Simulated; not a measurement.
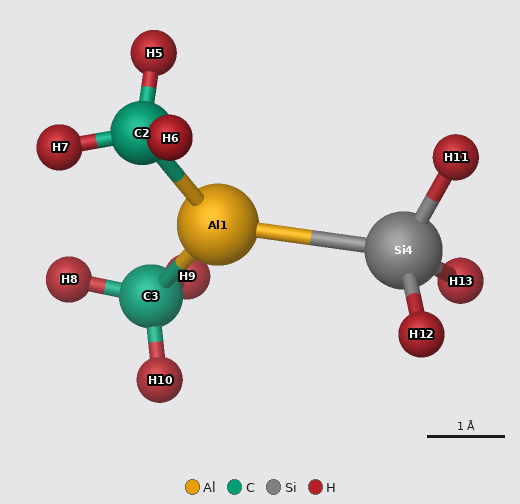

The structure (ball-and-stick view, seen at a tilt; atoms are numbered from 1 in the order of the input). Sticks mark near contacts. Bond lengths as drawn: Al–C 1.96 Å, Al–Si 2.47 Å, C–H 1.09 to 1.10 Å and H–Si 1.49 to 1.50 Å.

**Single-point calculation, with input and output: C2H9AlSi**

The run: single-point calculation of C2H9AlSi. Method and program: RKS PBE-QIDH (frozen core)/def2-TZVPP.

The geometry comes from this level: PBE0-D4/def2-TZVP.

What the program printed
```
Functional definition: PBE-QIDH
  name "PBE-QIDH"
  cite "Brémond, Sancho-García, Pérez-Jiménez & Adamo, J. Chem. Phys. 141, 031101 (2014) doi:10.1063/1.4890314"
  cite "Perdew, Burke & Ernzerhof, Phys. Rev. Lett. 77, 3865 (1996) doi:10.1103/PhysRevLett.77.3865"
  parameter a = 3^(-1/3)
  parameter c = 1/3
  exchange = (1 - a)*pbe_x + a*exact_x
  correlation = (1 - c)*pbe_c + c*(mp2_os + mp2_ss)
1540 factors; integrals over basis functions are off by at most 1.1e-3 eV
mean field evaluation 1: about -16671.3886 eV, gradient 4.7e1 eV
mean field evaluation 2: about -16671.4838 eV, gradient 4.7e1 eV
mean field evaluation 4: about -16676.6603 eV, gradient 2.2e0 eV
mean field evaluation 8: about -16676.6867 eV, gradient 1.1e-1 eV
mean field evaluation 16: about -16676.6868 eV, gradient 1.1e-4 eV
mean field -16676.68678724 eV, -612.8569355666 hartree, gradient 8.1e-6 eV, S^2 0.000000; 0 other end points of the search recorded, 0 dependent functions left out
12 core orbitals not correlated: weight in the atoms' cores, before any rotation towards them, 1.000 or more for the frozen orbitals, at most 0.000 for the correlated occupied ones
reference -16676.68680311 eV, -612.8569361502 hartree; 12, 12 occupied and 248, 248 virtual orbitals, 1540 factors
second order -17.53262363 eV of doubles, -0.00000000 eV of singles
Total energy: -16682.53101099 eV, -613.0717068283 hartree
```

This output came from the following input.

Input
```yaml
crystal:
  periodic: [false, false, false]
  atoms:
    - {symbol: Al, position_ang: [-0.471491, -0.248135, -0.019669]}
    - {symbol: C, position_ang: [-1.526832, 1.329293, 0.452553]}
    - {symbol: C, position_ang: [-0.433797, -1.847980, 1.104615]}
    - {symbol: Si, position_ang: [0.851801, -0.221342, -2.100961]}
    - {symbol: H, position_ang: [-2.475067, 1.315234, -0.099364]}
    - {symbol: H, position_ang: [-1.026054, 2.262143, 0.178204]}
    - {symbol: H, position_ang: [-1.774393, 1.370042, 1.516677]}
    - {symbol: H, position_ang: [-1.055747, -1.760492, 1.998961]}
    - {symbol: H, position_ang: [-0.769481, -2.726774, 0.543061]}
    - {symbol: H, position_ang: [0.589648, -2.069348, 1.427539]}
    - {symbol: H, position_ang: [0.216164, 0.586387, -3.183955]}
    - {symbol: H, position_ang: [2.195169, 0.390063, -1.860019]}
    - {symbol: H, position_ang: [1.105341, -1.581125, -2.662077]}
basis:
  gaussian: {orbitals: def2-TZVPP}
hamiltonian: {xc: {name: PBE-QIDH}}
```

Launch command:
```bash
dft run in.yaml --threads 8 --pin off --events-out ev --progress --plain --max-ram 19148MiB
```

Key numbers

- outcome: converged
- total energy: −16682.5310 eV
- mean-field energy: −16676.6868 eV
- SCF solution under orbital rotations: stable
- hardware: 8 threads of Arm Neoverse V2, 23 GiB of memory available, shared host
- wall time: 2.6 s (CPU time 19 s)
- peak memory: 0.69 GiB
